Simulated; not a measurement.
# How the atoms of Te vibrate

Tellurium (Te) in the trigonal space group P3₁21, a = 4.278 Å and c = 5.924 Å. Drawn are two of the zone-centre modes. The arrows give direction and relative size of each atom's displacement. Modes computed with LDA by linear response, at the computed lattice constants.

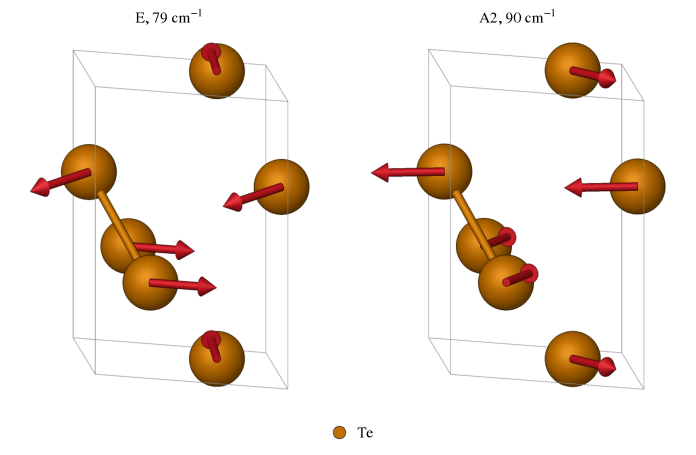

The E mode at 79 cm⁻¹ is twofold, so the motion can also point elsewhere. The A2 mode at 90 cm⁻¹.

Measured cost: 65 s on 8 threads of Intel Xeon Platinum 8488C (Sapphire Rapids), shared host (DFPT phonons, LDA, Te, 3 atoms, k-mesh 15×15×10, cutoff 420 eV).
